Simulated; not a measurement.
# interstitial Ge in Al2O3: molecular dynamics

The plan is to see whether the interstitial stays in its void or moves on. The start is relaxed first. Runs: 120 steps of 1 fs under a Langevin thermostat at 1200 K; 150 steps of 1 fs under a Nosé-Hoover thermostat at 1680 K. The host cell (R-3c) has 40 atoms; the extra atom is the last.

All numbers below are computed with an electronic-structure code (DFT r2SCAN, plane waves, PAW, scalar-relativistic, no spin polarisation).

**1. The system as given**

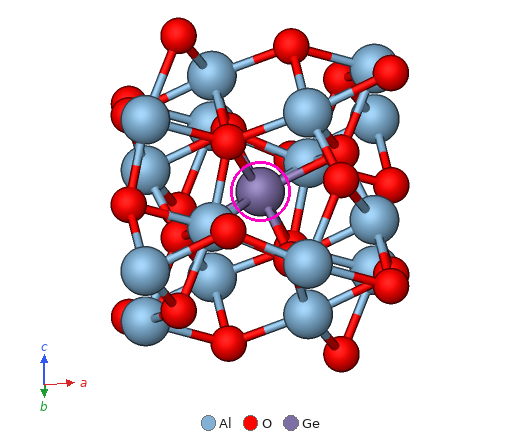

Start, viewed from a free direction; aluminium light blue, oxygen red, germanium purple. Each atom of the cell is drawn once, at one copy chosen for all pictures, so bonds across the cell's faces may be missing. Ringed: Ge41.

Its coordinates follow in the input file.

**2. Preparing the start**

input.yaml reads:

```yaml
accuracy: low
crystal:
  lattice:
    - [-4.7605, -2.748476, 4.331867]
    - [4.7605, -2.748476, 4.331867]
    - [0.0, 5.496952, 4.331867]
  atoms:
    - { symbol: Al, position: [0.35216, 0.35216, 0.35216] }
    - { symbol: Al, position: [0.14784, 0.14784, 0.14784] }
    - { symbol: Al, position: [0.64784, 0.64784, 0.64784] }
    - { symbol: Al, position: [0.85216, 0.85216, 0.85216] }
    - { symbol: O, position: [0.59666, 0.40334, 0.75] }
    - { symbol: O, position: [0.75, 0.59666, 0.40334] }
    - { symbol: O, position: [0.40334, 0.75, 0.59666] }
    - { symbol: O, position: [0.40334, 0.59666, 0.25] }
    - { symbol: O, position: [0.25, 0.40334, 0.59666] }
    - { symbol: O, position: [0.59666, 0.25, 0.40334] }
    - { symbol: Al, position: [0.85216, 0.85216, 0.35216] }
    - { symbol: Al, position: [0.64784, 0.64784, 0.14784] }
    - { symbol: Al, position: [0.14784, 0.14784, 0.64784] }
    - { symbol: Al, position: [0.35216, 0.35216, 0.85216] }
    - { symbol: O, position: [0.09666, 0.90334, 0.75] }
    - { symbol: O, position: [0.25, 0.09666, 0.40334] }
    - { symbol: O, position: [0.90334, 0.25, 0.59666] }
    - { symbol: O, position: [0.90334, 0.09666, 0.25] }
    - { symbol: O, position: [0.75, 0.90334, 0.59666] }
    - { symbol: O, position: [0.09666, 0.75, 0.40334] }
    - { symbol: Al, position: [0.85216, 0.35216, 0.85216] }
    - { symbol: Al, position: [0.64784, 0.14784, 0.64784] }
    - { symbol: Al, position: [0.14784, 0.64784, 0.14784] }
    - { symbol: Al, position: [0.35216, 0.85216, 0.35216] }
    - { symbol: O, position: [0.09666, 0.40334, 0.25] }
    - { symbol: O, position: [0.25, 0.59666, 0.90334] }
    - { symbol: O, position: [0.90334, 0.75, 0.09666] }
    - { symbol: O, position: [0.90334, 0.59666, 0.75] }
    - { symbol: O, position: [0.75, 0.40334, 0.09666] }
    - { symbol: O, position: [0.09666, 0.25, 0.90334] }
    - { symbol: Al, position: [0.35216, 0.85216, 0.85216] }
    - { symbol: Al, position: [0.14784, 0.64784, 0.64784] }
    - { symbol: Al, position: [0.64784, 0.14784, 0.14784] }
    - { symbol: Al, position: [0.85216, 0.35216, 0.35216] }
    - { symbol: O, position: [0.59666, 0.90334, 0.25] }
    - { symbol: O, position: [0.75, 0.09666, 0.90334] }
    - { symbol: O, position: [0.40334, 0.25, 0.09666] }
    - { symbol: O, position: [0.40334, 0.09666, 0.75] }
    - { symbol: O, position: [0.25, 0.90334, 0.09666] }
    - { symbol: O, position: [0.59666, 0.75, 0.90334] }
    - { symbol: Ge, position: [1.0007007, 0.9856848, 0.0062989] }
basis:
  ecutwfc: 500.0
kpoints:
  mp_grid: { grid: [2, 2, 2] }
hamiltonian:
  xc: r2scan
  pseudopotentials: { kind: paw, paw: { folder: soft_1 } }
scf:
  occupations: { method: fermi_dirac, width: 0.05 }
  lower_state_search: "off"
relax:
  f_tol: 0.08
  max_steps: 25
  adjacent_minimum: "off"
output:
  write_density: true
  write_potential: true
  elf: true
  volumetric_format: npy
```

Command:

```sh
$ dft run input.yaml --threads 4 --pin off --max-ram 10240MiB --backend cpu --events-out ev --progress --plain --runs-dir out
```

What it wrote (excerpt; [...] marks lines left out):

```text
settings of this run that can trade accuracy for cost: accuracy: low. Do not mix this run's numbers with those of runs without the same settings; the input reference describes each key
Warning: RAYON_NUM_THREADS=4 ignored (pool sized by the plan → 4); use --threads N
[...]
Pseudopotentials: kind: paw
Pseudopotential: Al, paw, valence charge 3, recommended cutoff 500 eV (meta_gga), <dir>
Pseudopotential: O, paw, valence charge 6, recommended cutoff 500 eV (meta_gga), <dir>
Pseudopotential: Ge, paw, valence charge 14, recommended cutoff 500 eV (meta_gga), <dir>
Functional definition: r2SCAN
[...]
Crystal: 41 atoms, lattice volume = 340.072 Å³
[...]
relax step   9: F+E_penalty+E_count = -26651.87284553 eV  Δ(F+E_penalty+E_count) = -4.026e-3 eV  max|allowed force component| = 2.812e-2 eV/Å  Δτ_max = 0.0079 Å  (6 SCF iters, accepted)
NSCF: frozen V_eff on 8 k-points
[...]
NSCF: frozen V_eff on 8 k-points
[...]
Free energy (F): -26651.872846 eV
[...]
E sigma→0 (E₀):  -26651.872846 eV
Fermi energy:    14.021016 eV
[...]
--- Forces (eV/Å), atoms counted from 1 ---
  atom   1  Al     0.00099139    -0.00153410     0.00591513
  atom   2  Al    -0.00329743     0.00343749    -0.02192796
  atom   3  Al    -0.00274984    -0.00308623     0.02173985
  atom   4  Al    -0.00085866     0.00352656    -0.00544807
  atom   5  O      0.00218723    -0.00252990     0.00016151
  atom   6  O     -0.00059932     0.00801688    -0.00015257
  atom   7  O     -0.00098493    -0.00294466    -0.00340219
  atom   8  O      0.00136135     0.00314166    -0.00479954
[...]
```

**3. The output, continued: start relaxed**

The log, continued (excerpt; [...] marks lines left out):

```text
  atom  12  Al    -0.00175452    -0.00547589     0.00016444
  atom  13  Al    -0.00816950     0.00762526    -0.00427232
  atom  14  Al     0.00391309    -0.00002090     0.00292035
  atom  15  O     -0.01629282    -0.02302343     0.02297431
  atom  16  O      0.00323119    -0.00104429     0.00274330
  atom  17  O      0.00676999    -0.01102689    -0.00040579
  atom  18  O     -0.00759426    -0.01640139    -0.01062656
[...]
    - { symbol: O, position: [0.28532534465732223, 0.8913694541922454, 0.10146878600405956] }
    - { symbol: O, position: [0.5902055842003051, 0.7306425605681068, 0.9039525307337604] }
    - { symbol: Ge, position: [0.9718210247005766, 0.9713873603934876, -0.02805447914256476] }
settings of this run that can trade accuracy for cost: accuracy: low. Do not mix this run's numbers with those of runs without the same settings; the input reference describes each key
```

Wall time 2.6 min (4 threads of Arm Neoverse V1, shared host); peak memory 2.1 GiB.

Step by step:

```tsv
step	energy from step 1 (eV/cell)	largest force component (eV/Å)
1	0.0000	12.1210
2	-5.9149	5.2422
3	-8.8264	3.7574
4	-9.6120	0.6781
5	-9.6191	1.4437
6	-9.7289	1.0490
7	-9.8651	0.3730
8	-9.8665	0.2030
9	-9.8706	0.0281
```

Step 1 is the start.

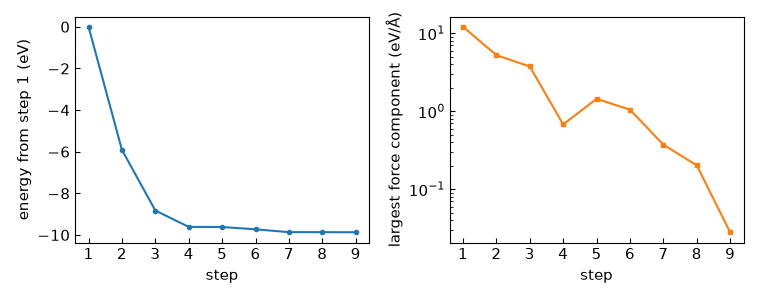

How energy and force went from step to step.

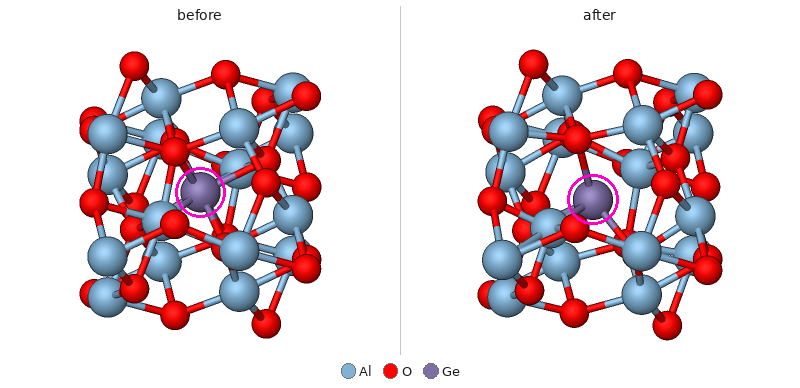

The structure before (left) and after (right), drawn at the same scale. Each atom of the cell is drawn once, at one copy chosen for all pictures, so bonds across the cell's faces may be missing.

Largest move: Al4, 0.55 Å.

**4. Run 1**

120 steps of 1 fs under a Langevin thermostat at 1200 K, from the relaxed start.

input.yaml reads:

```yaml
accuracy: low
crystal:
  lattice:
    - [-4.7605, -2.748476, 4.331867]
    - [4.7605, -2.748476, 4.331867]
    - [0.0, 5.496952, 4.331867]
  atoms:
    - { symbol: Al, position: [0.35202378, 0.35164259, 0.35217128] }
    - { symbol: Al, position: [0.15011595, 0.14979769, 0.15022317] }
    - { symbol: Al, position: [0.62793835, 0.62759681, 0.62814335] }
    - { symbol: Al, position: [0.80978195, 0.80944808, 0.80988801] }
    - { symbol: O, position: [0.58893497, 0.40716966, 0.74687899] }
    - { symbol: O, position: [0.74676206, 0.58861263, 0.40770338] }
    - { symbol: O, position: [0.4075491, 0.74641979, 0.58910737] }
    - { symbol: O, position: [0.40827831, 0.59065149, 0.25406905] }
    - { symbol: O, position: [0.25390501, 0.40791032, 0.59118395] }
    - { symbol: O, position: [0.5910324, 0.25355533, 0.4084056] }
    - { symbol: Al, position: [0.85585852, 0.84763566, 0.36129349] }
    - { symbol: Al, position: [0.65139509, 0.6464477, 0.15673529] }
    - { symbol: Al, position: [0.15680897, 0.16156661, 0.63966995] }
    - { symbol: Al, position: [0.35123184, 0.35683624, 0.8553147] }
    - { symbol: O, position: [0.13785642, 0.91300956, 0.72090916] }
    - { symbol: O, position: [0.25647023, 0.09919718, 0.39914243] }
    - { symbol: O, position: [0.90101212, 0.24852632, 0.60528953] }
    - { symbol: O, position: [0.8917026, 0.10098781, 0.28537654] }
    - { symbol: O, position: [0.73104038, 0.90353886, 0.59033245] }
    - { symbol: O, position: [0.10431832, 0.75306717, 0.40761974] }
    - { symbol: Al, position: [0.84804459, 0.36074939, 0.85602375] }
    - { symbol: Al, position: [0.64681001, 0.15626572, 0.65152596] }
    - { symbol: Al, position: [0.16193905, 0.63916894, 0.15696109] }
    - { symbol: Al, position: [0.35721944, 0.85484845, 0.35135387] }
    - { symbol: O, position: [0.09953921, 0.39863872, 0.25659062] }
    - { symbol: O, position: [0.24891398, 0.60474377, 0.90114618] }
    - { symbol: O, position: [0.91333447, 0.72037179, 0.1380116] }
    - { symbol: O, position: [0.90386111, 0.58981829, 0.73123371] }
    - { symbol: O, position: [0.75344442, 0.40714054, 0.10445781] }
    - { symbol: O, position: [0.10133607, 0.28480031, 0.8918923] }
    - { symbol: Al, position: [0.36116101, 0.85553315, 0.84815405] }
    - { symbol: Al, position: [0.15660916, 0.65105444, 0.64695121] }
    - { symbol: Al, position: [0.63955238, 0.15645524, 0.16206068] }
    - { symbol: Al, position: [0.85519438, 0.3508671, 0.35734877] }
    - { symbol: O, position: [0.60513051, 0.90062454, 0.24904016] }
    - { symbol: O, position: [0.72075302, 0.13752647, 0.91348073] }
    - { symbol: O, position: [0.39901022, 0.2561014, 0.09968199] }
    - { symbol: O, position: [0.40747936, 0.10395967, 0.75356016] }
    - { symbol: O, position: [0.28532534, 0.89136945, 0.10146879] }
    - { symbol: O, position: [0.59020558, 0.73064256, 0.90395253] }
    - { symbol: Ge, position: [0.97182102, 0.97138736, -0.02805448] }
basis:
  ecutwfc: 500.0
kpoints:
  mp_grid: { grid: [2, 2, 2] }
hamiltonian:
  xc: r2scan
  pseudopotentials: { kind: paw, paw: { folder: soft_1 } }
scf:
  occupations: { method: fermi_dirac, width: 0.05 }
  lower_state_search: "off"
md:
  timestep: 1
  n_steps: 120
  ensemble: nvt_langevin
  temperature: 1200.0
  initial_velocities: maxwell_boltzmann
  seed: 430934
  friction: 0.005
```

Command:

```sh
$ dft run input.yaml --threads 4 --pin off --max-ram 10240MiB --backend cpu --events-out ev --progress --plain --runs-dir out
```

What it wrote (excerpt; [...] marks lines left out):

```text
Warning: md: disabling space-group detection — thermal motion breaks the input geometry's symmetry, so no spatial operation reduces the k-mesh or symmetrises the density; time reversal is kept, so that k and −k are solved as one point where they differ and the mesh holds both, and exact [...]
settings of this run that can trade accuracy for cost: accuracy: low. Do not mix this run's numbers with those of runs without the same settings; the input reference describes each key
Warning: RAYON_NUM_THREADS=4 ignored (pool sized by the plan → 4); use --threads N
[...]
Pseudopotentials: kind: paw
[...]
Bands: 144, of which v1, the nominal top of the filled ones, is band 103 counted from 1 (102 counted from 0)
Symmetry: 1 space group operations
k-points: 8
[...]
SCF iter   1: F=-26629.468021 eV  HF=-26661.844779 eV  |F-HF|=3.24e1  |Δ(HF+E_count)|=         —  Δρ=1.28e-1  dr2=5.86e1  dr2_τ=6.28e0  ethr=3.10e-3  ⟨swp⟩=6.1  Hψ=5028  notcnv=0  defer=156
[...]
md step     0: t =     0.00 fs  T =  1170.7 K  F+E_penalty+E_count = -26651.87284555 eV  E_kin = 6.204480 eV  (10 SCF iters)
[...]
md step     1: t =     1.00 fs  T =  1166.3 K  F+E_penalty+E_count = -26651.81287096 eV  E_kin = 6.181002 eV  (8 SCF iters)
[...]
```

**5. The output, continued: dynamics from the start**

Output, continued (excerpt; [...] marks lines left out):

```text
[...]
md step     2: t =     2.00 fs  T =  1144.5 K  F+E_penalty+E_count = -26651.63587277 eV  E_kin = 6.065593 eV  (8 SCF iters)
[...]
md step    19: t =    19.00 fs  T =   540.7 K  F+E_penalty+E_count = -26646.85533225 eV  E_kin = 2.865716 eV  (5 SCF iters)
[...]
md step    36: t =    36.00 fs  T =   674.6 K  F+E_penalty+E_count = -26647.70786585 eV  E_kin = 3.574893 eV  (5 SCF iters)
[...]
  atom   6  O      3.95830437     1.39393940    -0.66371445
  atom   7  O     -1.26835837     1.77256084     0.46535258
  atom   8  O     -1.93374495     0.47917945     2.30739671
[...]
--- MD trajectory: 120 steps, t = 0.0 → 120.0 fs ---
  final state: T = 1035.9 K   F+E_penalty+E_count = -26646.61340185 eV   E_kin = 5.490151 eV
settings of this run that can trade accuracy for cost: accuracy: low. Do not mix this run's numbers with those of runs without the same settings; the input reference describes each key
```

It took 23 min on 4 threads of Arm Neoverse V1, shared host; peak memory 2.2 GiB.

**6. Frames and traces**

The trajectory, every 9 steps (energies from step 0); msd is the mean square displacement from the start, the centre of mass held:

```tsv
time (fs)	T (K)	potential energy change (meV/atom)	msd Ge (Å²)	msd O (Å²)	msd Al (Å²)
0.0	1171	0.0	0.000	0.000	0.000
9.0	661	83.1	0.001	0.010	0.009
18.0	528	123.5	0.005	0.022	0.021
27.0	577	121.9	0.009	0.027	0.026
36.0	675	101.6	0.015	0.025	0.021
45.0	932	84.4	0.026	0.020	0.017
54.0	851	93.6	0.036	0.019	0.016
63.0	881	105.2	0.043	0.020	0.016
72.0	846	109.0	0.044	0.019	0.020
81.0	863	112.0	0.042	0.021	0.023
90.0	975	116.5	0.043	0.025	0.025
99.0	866	136.2	0.050	0.030	0.026
108.0	1007	130.6	0.064	0.028	0.024
117.0	1020	127.6	0.079	0.021	0.024
120.0	1036	128.3	0.083	0.019	0.024
```

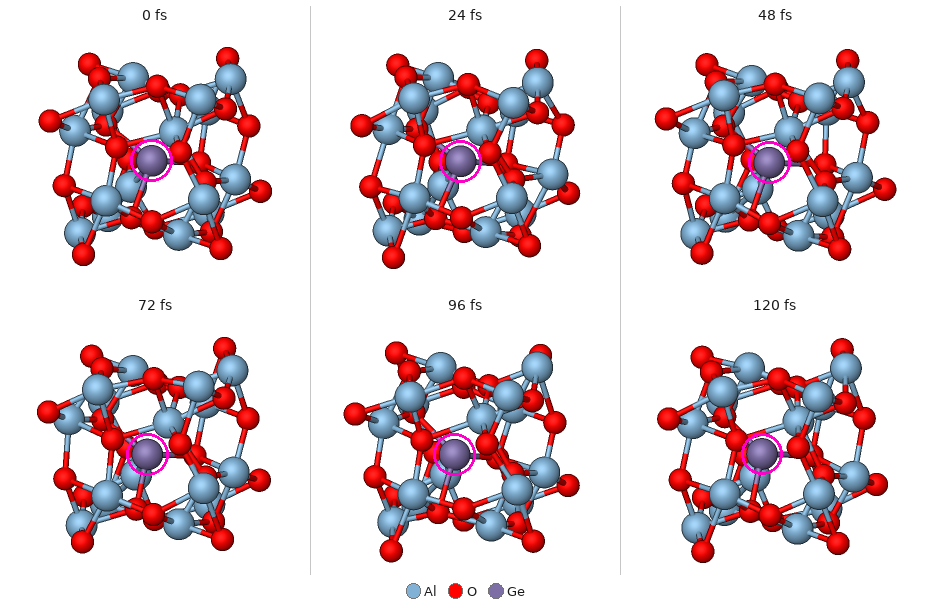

The system at six times, viewed slightly off an axis. Each atom of the cell is drawn once, at one copy chosen for all pictures, so bonds across the cell's faces may be missing. Atoms are followed across the cell's faces. Sticks are the contacts of the first frame, kept unless stretched by 40 %.

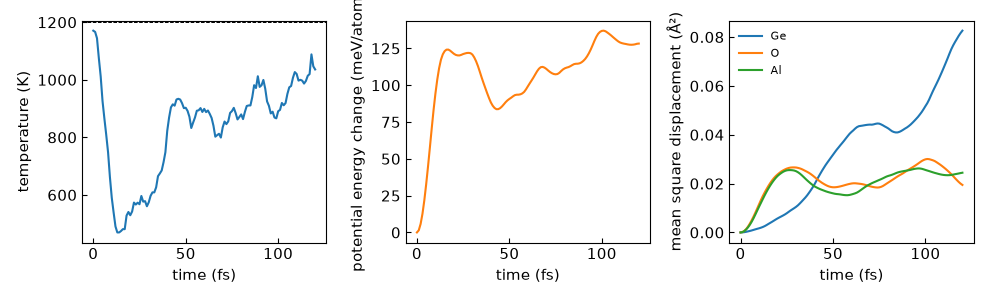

Time series of the run, each on its own scale. The dashed line is the set temperature.

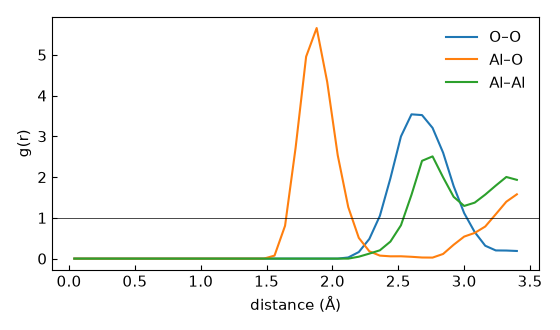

Pair distribution functions over the second half of the run, in bins of 0.08 Å, lightly smoothed, out to 3.5 Å.

First peaks of g(r) that rise above 1 (not always the tallest), and, where a minimum follows, the mean number of second-named atoms round a first-named one up to the next minimum:

```tsv
pair	peak (Å)	height	minimum (Å)	neighbours
O–O	2.60	3.5	-	-
Al–O	1.88	5.7	2.44	5.9
Al–Al	2.76	2.5	-	-
```

**7. Snapshots as a file**

Positions (Å) and forces (eV/Å):

```xyz
41
Lattice="-4.761 -2.748 4.332 4.761 -2.748 4.332 0.000 5.497 4.332" Properties=species:S:1:pos:R:3:forces:R:3 pbc="T T T" time_fs=60.0 T=899 dE=4.0684
Al   -0.068    0.133    4.594    0.900   -2.637   -0.212
Al   -0.247   -0.009    1.985    1.718    0.792    0.383
Al   -0.155    0.017    8.212    3.062   -0.280   -0.503
Al    0.187   -0.065   10.598   -0.327   -0.146    0.030
O    -0.745    1.492    7.570   -1.429   -3.098    0.992
O    -0.693   -1.474    7.558   -2.183    0.156   -0.971
O     1.616    0.216    7.611   -0.789   -1.690   -1.169
O     0.701   -1.309    5.449    1.873    0.681   -0.897
O     0.733    1.453    5.403    0.413   -0.975    0.324
O    -1.636   -0.021    5.374   -0.175   -2.046    0.044
Al   -0.079   -2.825    8.912    0.875    2.129   -0.990
Al   -0.066   -2.712    6.266   -0.093   -0.683    0.600
Al   -0.036    2.593    4.209    1.816    0.849   -1.299
Al   -0.043    2.743    6.733    2.262    1.393    0.071
O     3.825    1.007    7.590   -1.504    0.206   -0.066
O    -0.815    1.208    3.383   -1.401    0.358   -2.801
O    -3.015    0.045    7.503   -0.685    1.448    1.175
O    -3.818   -1.251    5.402    0.671   -0.302    0.686
O     0.888   -1.246    9.514   -0.632   -0.611    1.744
O     3.121   -0.218    5.440   -2.188    1.097    1.931
Al   -2.323    1.361    8.944   -0.672   -0.199    0.244
Al   -2.314    1.312    6.258   -1.286   -0.346    1.235
Al    2.139   -1.327    4.183    0.204   -0.337   -1.320
Al    2.231   -1.309    6.847    0.310   -0.675    0.085
O     1.345    0.124    3.303    0.314   -1.083   -0.283
O     1.740    2.607    7.471    0.119    0.577    1.806
O    -1.046   -3.789    7.675    0.248   -0.184   -0.684
O    -1.354   -0.067    9.552   -1.307   -0.365    1.702
O    -1.710   -2.556    5.435    1.010   -1.201    0.547
O     0.860    3.714    5.536    0.609    1.833   -1.758
Al    2.340    1.297    8.960   -0.639   -0.576   -1.325
Al    2.341    1.328    6.172    0.791    0.685    1.373
Al   -2.278   -1.325    4.104   -1.599    0.141   -0.278
Al   -2.394   -1.426    6.696   -0.647    0.217    0.912
O     1.280   -2.712    7.554    1.882   -1.573    0.641
O    -2.687    2.560    7.668   -1.818    0.938   -1.276
O    -0.692   -1.216    3.240   -0.627   -1.029   -0.060
O    -1.456    2.562    5.413    0.274    3.298   -0.153
O     2.744   -2.715    5.571   -0.391    1.184    0.760
O     0.710    1.302    9.705   -0.386    1.063    0.004
Ge   -0.203   -5.603    8.379    1.424    0.992   -1.241
41
Lattice="-4.761 -2.748 4.332 4.761 -2.748 4.332 0.000 5.497 4.332" Properties=species:S:1:pos:R:3:forces:R:3 pbc="T T T" time_fs=120.0 T=1036 dE=5.2594
Al   -0.174   -0.233    4.555    0.823    1.102   -1.679
Al    0.149    0.014    1.930   -1.909   -1.615   -0.846
Al   -0.105   -0.083    8.059   -1.224    0.183    2.189
Al    0.092   -0.032   10.610   -0.941   -0.389    0.150
O    -1.044    1.277    7.545    1.039    0.591   -1.804
O    -1.086   -1.530    7.631    3.958    1.394   -0.664
O     1.529   -0.164    7.517   -1.268    1.773    0.465
O     0.816   -1.554    5.242   -1.934    0.479    2.307
O     0.591    1.283    5.400   -0.152   -0.263    0.117
O    -1.778   -0.062    5.348    2.405   -4.007   -1.582
Al   -0.212   -2.700    9.000   -0.328   -0.901   -0.875
Al   -0.209   -2.700    6.245    0.703   -1.422   -0.175
Al   -0.084    2.498    4.183    0.825    1.350   -2.150
Al   -0.108    2.690    6.579    0.965    0.114    3.783
O     3.587    0.932    7.724   -1.247   -0.411   -0.413
O    -0.701    1.135    3.206   -1.284   -0.184   -0.424
O    -3.189    0.175    7.533   -1.260   -1.150    0.285
O    -3.875   -1.189    5.443    0.591    0.447    1.083
O     0.686   -1.350    9.693    0.753   -0.634   -1.415
O     2.810   -0.169    5.375    2.546   -1.027    0.412
Al   -2.397    1.178    8.834    0.065    1.992    0.280
Al   -2.370    1.268    6.062   -2.561    2.778    4.456
Al    2.192   -1.377    4.066   -0.063   -2.015   -0.673
Al    2.320   -1.446    6.713    1.681   -2.326   -0.871
O     1.363   -0.107    3.269   -0.509    2.391   -1.606
O     1.570    2.529    7.466    0.361   -0.681    0.771
O    -0.953   -3.758    7.614    0.044    0.767    0.860
O    -1.503   -0.137    9.651   -0.469   -0.935    0.271
O    -1.803   -2.645    5.394   -0.217    0.081   -0.146
O     0.829    3.769    5.430   -0.714   -0.752    0.145
Al    2.209    1.163    9.055    0.798    1.907   -1.847
Al    2.212    1.190    6.272    0.733    3.032    1.260
Al   -2.485   -1.400    4.043    0.592   -0.499   -0.211
Al   -2.570   -1.302    6.798   -0.505   -1.138   -1.380
O     1.504   -2.818    7.451   -3.236    0.233    1.024
O    -2.943    2.716    7.404   -0.905   -1.211   -0.695
O    -0.780   -1.401    3.198    0.027    1.079    0.477
O    -1.517    2.647    5.417    0.383   -0.651   -0.078
O     2.863   -2.793    5.518   -1.375    0.194   -1.560
O     0.522    1.193    9.520    0.762    1.530    0.069
Ge   -0.401   -5.567    8.328    2.045   -1.200    0.688
```

Reading of run 1. Against a set 1200 K the second half averages 924 K, going from 899 to 1036 K over that half; 120 meV/atom has gone into potential energy, and a thermostat that acts over some 200 fs has not made it up in 120 fs. The farthest move is 0.45 Å, against a mean nearest distance of 1.8 Å at the start: no atom has changed site so far. The interstitial Ge41 strays up to 0.31 Å from where this run began and ends 0.31 Å from it (the host's drift taken out), so it has kept its site.

(Part 1 of 2 ends here.)
